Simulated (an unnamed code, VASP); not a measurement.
## Cross-check of TiNi between VASP and the unnamed code

Wanted: the spread between two codes on one cell, functional and k mesh. The cell comes out of the VASP series on this material, whose earlier steps may have relaxed, scaled or displaced it; both programs get it as it stands.

Calculated with the unnamed code; plane waves, with VASP 6.6.1 beside it; relaxation of cell and atoms at PBE.

## (1) Starting point

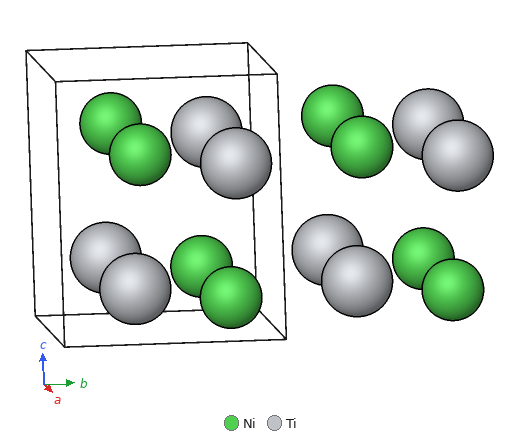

Start, viewed slightly off an axis; nickel green, titanium light grey. 2×2×1 cells are drawn.

Structure file:

```xyz
4
Lattice="2.9443 0.0000 -0.0822 0.0000 4.0238 0.0000 -0.7880 0.0000 4.6765" Properties=species:S:1:pos:R:3 pbc="T T T"
Ni    0.0403    3.0179    0.8000
Ni    2.1159    1.0060    3.7943
Ti    1.5582    1.0060    1.2732
Ti    0.5981    3.0179    3.3210
```

## (2) VASP: relaxation of cell and atoms, PBE

The relaxed volume is the usual yardstick between codes: its relative difference is about their pressure difference at one cell divided by the bulk modulus.

Lines of VASP's logs that name or quote its potential files are left out.

INCAR reads:

```
SYSTEM = TiNi
PREC = Accurate
ENCUT = 450
EDIFF = 1E-06
NELM = 100
ISMEAR = 1
SIGMA = 0.15
LREAL = .FALSE.
ALGO = Normal
GGA = PE
NBANDS = 33
ISPIN = 2
MAGMOM = 1 1 1 1
LASPH = .TRUE.
LMAXMIX = 4
LORBIT = 11
LWAVE = .FALSE.
LCHARG = .FALSE.
KPAR = 8
IBRION = 2
NSW = 50
ISIF = 3
EDIFFG = -0.006
```

POSCAR reads:

```
TiNi
1.0
    2.9442788516      0.0000000000     -0.0822345113
    0.0000000000      4.0238185561      0.0000000000
   -0.7880290136      0.0000000000      4.6764792221
Ni Ti
2 2
Direct
    0.0597669924      0.7500000000      0.1721142362
    0.9402330076      0.2500000000      0.8278857638
    0.6049298110      0.2500000000      0.2828962498
    0.3950701890      0.7500000000      0.7171037502
```

KPOINTS reads:

```
Automatic mesh
0
Gamma
12 10 8
0 0 0
```

PAW data sets: Ni and Ti_sv (PBE family, release 64).

On the command line:

```bash
$ mpirun -np 8 vasp_std
```

Numbers of over 12 decimals in the logs are rounded to 6 here.

The log of the run:

```text
[banner, memory and clock lines left out]
running    8 mpi-ranks, on    1 nodes
 distrk:  each k-point on    1 cores,    8 groups
 distr:  one band on    1 cores,    1 groups

 POSCAR found type information on POSCAR NiTi
 POSCAR found :  2 types and       4 ions
|                                                                             |
|           W    W    AA    RRRRR   N    N  II  N    N   GGGG   !!!           |
|           W    W   A  A   R    R  NN   N  II  NN   N  G    G  !!!           |
|           W    W  A    A  R    R  N N  N  II  N N  N  G       !!!           |
|           W WW W  AAAAAA  RRRRR   N  N N  II  N  N N  G  GGG   !            |
|           WW  WW  A    A  R   R   N   NN  II  N   NN  G    G                |
|           W    W  A    A  R    R  N    N  II  N    N   GGGG   !!!           |
|                                                                             |
|     For optimal performance we recommend to set                             |
|       NCORE = 2 up to number-of-cores-per-socket                            |
|     NCORE specifies how many cores store one orbital (NPAR=cpu/NCORE).      |
|     This setting can greatly improve the performance of VASP for DFT.       |
|     The default, NCORE=1 might be grossly inefficient on modern             |
|     multi-core architectures or massively parallel machines. Do your        |
|     Unfortunately you need to use the default for GW and RPA                |
|     calculations (for HF NCORE is supported but not extensively tested      |
|     yet).                                                                   |
|                                                                             |

 LDA part: xc-table for (Slater+PW92), standard interpolation
 POSCAR, INCAR and KPOINTS ok, starting setup
 FFT: planning ... GRIDC
 FFT: planning ... GRID_SOFT
 FFT: planning ... GRID
 WAVECAR not read
 entering main loop
       N       E                     dE             d eps       ncg     rms          rms(c)
DAV:   1     0.418499159943E+03    0.41850E+03   -0.19137E+04 39888   0.162E+03
DAV:   2     0.158348999844E+02   -0.40266E+03   -0.38840E+03 39947   0.425E+02
DAV:   3    -0.285164511147E+02   -0.44351E+02   -0.42904E+02 61321   0.137E+02
DAV:   4    -0.321877497004E+02   -0.36713E+01   -0.36287E+01 54280   0.327E+01
DAV:   5    -0.323539315603E+02   -0.16618E+00   -0.16614E+00 52315   0.601E+00    0.212E+01
DAV:   6    -0.295615886608E+02    0.27923E+01   -0.28354E+01 46586   0.614E+01    0.119E+01
DAV:   7    -0.317749661963E+02   -0.22134E+01   -0.23694E+01 55780   0.517E+01    0.258E+01
DAV:   8    -0.282041092492E+02    0.35709E+01   -0.10624E+01 53186   0.396E+01    0.275E+00
DAV:   9    -0.282075420787E+02   -0.34328E-02   -0.51129E-01 55259   0.707E+00    0.186E+00
DAV:  10    -0.282158339534E+02   -0.82919E-02   -0.71974E-02 47419   0.180E+00    0.146E+00
DAV:  11    -0.282108451206E+02    0.49888E-02   -0.19716E-02 58493   0.167E+00    0.481E-01
DAV:  12    -0.282096764290E+02    0.11687E-02   -0.20080E-03 49133   0.394E-01    0.311E-01
DAV:  13    -0.282088280992E+02    0.84833E-03   -0.12966E-03 51882   0.324E-01    0.122E-01
DAV:  14    -0.282086741476E+02    0.15395E-03   -0.24303E-04 55065   0.133E-01    0.456E-02
DAV:  15    -0.282086579877E+02    0.16160E-04   -0.32289E-05 49854   0.447E-02    0.183E-02
DAV:  16    -0.282086559253E+02    0.20624E-05   -0.43217E-06 39818   0.169E-02    0.693E-03
DAV:  17    -0.282086555858E+02    0.33952E-06   -0.50805E-07 20914   0.662E-03
   1 F= -.28208656E+02 E0= -.28209915E+02  d E =-.282087E+02  mag=    -0.0000
[... from here on, the cycles between the ionic steps are left out ...]
   2 F= -.28208719E+02 E0= -.28209968E+02  d E =-.636345E-04  mag=    -0.0000
  11 F= -.28209035E+02 E0= -.28210229E+02  d E =-.117230E-03  mag=     0.0000
  12 F= -.28209044E+02 E0= -.28210240E+02  d E =-.126336E-03  mag=     0.0000
  13 F= -.28209079E+02 E0= -.28210279E+02  d E =-.352371E-04  mag=     0.0000
  14 F= -.28209145E+02 E0= -.28210355E+02  d E =-.100471E-03  mag=    -0.0000
  15 F= -.28209193E+02 E0= -.28210426E+02  d E =-.149287E-03  mag=     0.0000
  16 F= -.28209180E+02 E0= -.28210412E+02  d E =0.135199E-04  mag=     0.0000
  17 F= -.28209192E+02 E0= -.28210424E+02  d E =0.122921E-05  mag=     0.0000
  18 F= -.28209195E+02 E0= -.28210427E+02  d E =-.174355E-05  mag=     0.0000
  19 F= -.28209195E+02 E0= -.28210427E+02  d E =-.151256E-05  mag=    -0.0000
  20 F= -.28209195E+02 E0= -.28210426E+02  d E =-.115025E-05  mag=     0.0000
  21 F= -.28209205E+02 E0= -.28210436E+02  d E =-.102396E-04  mag=    -0.0000
 trial-energy change:   -0.000010  1 .order   -0.000010   -0.000012   -0.000007
 step:   1.7432(harm=  1.7432)  dis= 0.00078  next Energy=   -28.209210 (dE=-0.152E-04)
 bond charge predicted
       N       E                     dE             d eps       ncg     rms          rms(c)
DAV:   1    -0.282091758984E+02    0.28614E-04   -0.41922E-03 49777   0.900E-01    0.410E-02
DAV:   2    -0.282092160187E+02   -0.40120E-04   -0.63043E-04 39804   0.207E-01    0.242E-02
DAV:   3    -0.282092162129E+02   -0.19421E-06   -0.47869E-05 55690   0.885E-02    0.341E-02
DAV:   4    -0.282092062498E+02    0.99631E-05   -0.33467E-05 50308   0.746E-02    0.559E-03
DAV:   5    -0.282092059700E+02    0.27981E-06   -0.15392E-06 22137   0.146E-02
  22 F= -.28209206E+02 E0= -.28210437E+02  d E =-.114598E-04  mag=    -0.0000
 curvature:  -1.38 expect dE=-0.331E-05 dE for cont linesearch -0.839E-06
 trial: gam= 0.00000 g(F)=  0.156E-05 g(S)=  0.843E-06 ort =-0.410E-05 (trialstep = 0.913E+00)
 search vector abs. value=  0.240E-05
 reached required accuracy - stopping structural energy minimisation
```

OUTCAR, selected parts (step 2):

```text
ion  position               nearest neighbor table
   1  0.060  0.750  0.172-   3 2.53   3 2.53   4 2.54   3 2.56   3 2.56   2 2.57   2 2.57   4 2.58
                             4 2.62
   2  0.940  0.250  0.828-   4 2.53   4 2.53   3 2.54   4 2.56   4 2.56   1 2.57   1 2.57   3 2.58
                             3 2.62
   3  0.605  0.250  0.283-   1 2.53   1 2.53   2 2.54   1 2.56   1 2.56   2 2.58   2 2.62
   4  0.395  0.750  0.717-   2 2.53   2 2.53   1 2.54   2 2.56   2 2.56   1 2.58   1 2.62

  LATTYP: Found a simple monoclinic cell.
 ALAT       =     2.9454270439
 B/A-ratio  =     1.3661239936
 C/A-ratio  =     1.6100923247
 COS(beta)  =    -0.1936328464

 Subroutine GETGRP returns: Found  4 space group operations
 (whereof  2 operations were pure point group operations)

The static configuration has the point symmetry S_2 .
 The point group associated with its full space group is C_2h.

 Found    300 irreducible k-points:

   k-points           NKPTS =    300   k-points in BZ     NKDIM =    300   number of bands    NBANDS=     33

   dimension x,y,z NGX =    20 NGY =   28 NGZ =   36
   dimension x,y,z NGXF=    40 NGYF=   56 NGZF=   72

   ENCUT  =  450.0 eV  33.07 Ry    5.75 a.u.   5.09  6.96  8.20*2*pi/ulx,y,z

   NELECT =      44.0000    total number of electrons

 k-points in reciprocal lattice and weights: Automatic mesh
   0.00000000  0.00000000  0.00000000       0.001
   0.08333333  0.00000000  0.00000000       0.002
   0.16666667  0.00000000  0.00000000       0.002
   0.25000000  0.00000000  0.00000000       0.002
   0.33333333  0.00000000  0.00000000       0.002
   0.41666667  0.00000000 -0.00000000       0.002
   0.50000000  0.00000000  0.00000000       0.001
   0.00000000  0.10000000  0.00000000       0.002
   0.08333333  0.10000000  0.00000000       0.004
[...]
0.41666667  0.50000000  0.50000000       0.002
   0.50000000  0.50000000  0.50000000       0.001

 average (electrostatic) potential at core
       1 -82.6067       2 -82.6067       3 -72.0617       4 -72.0617

 E-fermi :   9.0998

 spin component 1
 k-point     1 :       0.0000    0.0000    0.0000
  band No.  band energies     occupation
    ...
     17       7.0636      1.00000
     18       7.4293      1.00000
     19       7.4896      1.00000
     20       7.5269      1.00000
     21       8.6271      1.00004
     22       9.3276     -0.02682
     23       9.5379     -0.00014
     24       9.6168     -0.00001
     25      10.7166     -0.00000
     26      10.8640     -0.00000
    ...

 k-point     2 :       0.0833    0.0000    0.0000
  band No.  band energies     occupation
    ...
     17       7.0435      1.00000
     18       7.3834      1.00000
     19       7.5072      1.00000
     20       7.5170      1.00000
     21       8.5640      1.00000
     22       9.3374     -0.02382
     23       9.5145     -0.00033
     24       9.6850     -0.00000
     25      10.1643     -0.00000
     26      10.8118     -0.00000
    ...

 k-point     3 :       0.1667    0.0000    0.0000
  band No.  band energies     occupation
    ...
     17       6.9905      1.00000
     18       7.2939      1.00000
     19       7.4461      1.00000
     20       7.6031      1.00000
     21       8.4293      1.00000
     22       9.1824      0.10322
     23       9.3596     -0.01719
     24       9.7499     -0.00000
     25       9.9263     -0.00000
     26      10.7217     -0.00000
    ...

 k-point     4 :       0.2500    0.0000    0.0000
  band No.  band energies     occupation
    ...
     18       7.2685      1.00000
     19       7.3457      1.00000
     20       7.7519      1.00000
     21       8.3205      1.00000
     22       8.5801      1.00001
     23       9.3629     -0.01625
     24       9.7227     -0.00000
     25      10.3272     -0.00000
     26      10.5854     -0.00000
     27      10.6595     -0.00000
    ...

 k-point     5 :       0.3333    0.0000    0.0000
  band No.  band energies     occupation
    ...
     18       7.2279      1.00000
     19       7.3879      1.00000
     20       7.9108      1.00000
     21       8.1077      1.00000
     22       8.3197      1.00000
     23       9.2585     -0.03015
     24       9.7022     -0.00000
     25      10.4795     -0.00000
     26      10.5137     -0.00000
     27      10.7712     -0.00000
    ...

 k-point     6 :       0.4167    0.0000   -0.0000
  band No.  band energies     occupation
    ...
     19       7.6551      1.00000
     20       7.8282      1.00000
     21       7.9815      1.00000
     22       8.4806      1.00000
     23       8.9989      0.95002
     24       9.6615     -0.00000
     25      10.3451     -0.00000
     26      10.4936     -0.00000
     27      10.5819     -0.00000
     28      11.6261     -0.00000
    ...

  Total       -0.0031474     -0.0065404     -0.0008222      0.0000000      0.0000000      0.0028729
  in kB       -0.0913300     -0.1897837     -0.0238592      0.0000000      0.0000000      0.0833653
  external PRESSURE =      -0.1016577 kB  Pullay stress =       0.0000000 kB

  energy-cutoff  :      450.00
  volume of cell :       55.21
      direct lattice vectors                 reciprocal lattice vectors
     2.945817114  0.000000000 -0.109693379     0.341716216  0.000000000  0.060472894
     0.000000000  4.016075681  0.000000000     0.000000000  0.248999292  0.000000000
    -0.831403706  0.000000000  4.698040846     0.007978646  0.000000000  0.214266651

 POSITION                                       TOTAL-FORCE (eV/Angst)
 -----------------------------------------------------------------------------------
      0.04587      3.01206      0.79887         0.000410     -0.000000     -0.001449
      2.06854      1.00402      3.78948        -0.000410      0.000000      0.001449
      1.56636      1.00402      1.26564        -0.000058     -0.000000     -0.003723
      0.54805      3.01206      3.32271         0.000058      0.000000      0.003723
 -----------------------------------------------------------------------------------
    total drift:                               -0.000000      0.000000      0.000000

  FREE ENERGIE OF THE ION-ELECTRON SYSTEM (eV)
  ---------------------------------------------------
  free  energy   TOTEN  =       -28.2092059700 eV

  energy  without entropy=      -28.2128980568  energy(sigma->0) =      -28.21043667

 reached required accuracy - stopping structural energy minimisation

 total charge
# of ion       s       p       d       tot
------------------------------------------
    1        0.591   0.512   8.307   9.410
    2        0.591   0.512   8.307   9.410
    3        2.232   6.153   1.846  10.231
    4        2.232   6.153   1.846  10.231
--------------------------------------------------
tot          5.647  13.329  20.306  39.281

 magnetization (x)
# of ion       s       p       d       tot
------------------------------------------
    1        0.000  -0.000  -0.000  -0.000
    2        0.000  -0.000  -0.000  -0.000
    3        0.000  -0.000   0.000   0.000
    4        0.000  -0.000   0.000   0.000
--------------------------------------------------
tot          0.000  -0.000  -0.000  -0.000

[... 2 further parts left out ...]
```

(Part 1 of 2 ends here.)

[Lines on the potential files, build, host, timing and source positions are cut from VASP's logs without a mark.]

[Logs are printed without paths, hosts, clocks, repeated set-up lines and the standing remarks that a program may print on its own settings, such as how far it seeks lower states.]

[Hosts, paths, dates, database ids (printed as entryN), source tags and the programs' standing remarks are cut or masked in the printed files.]
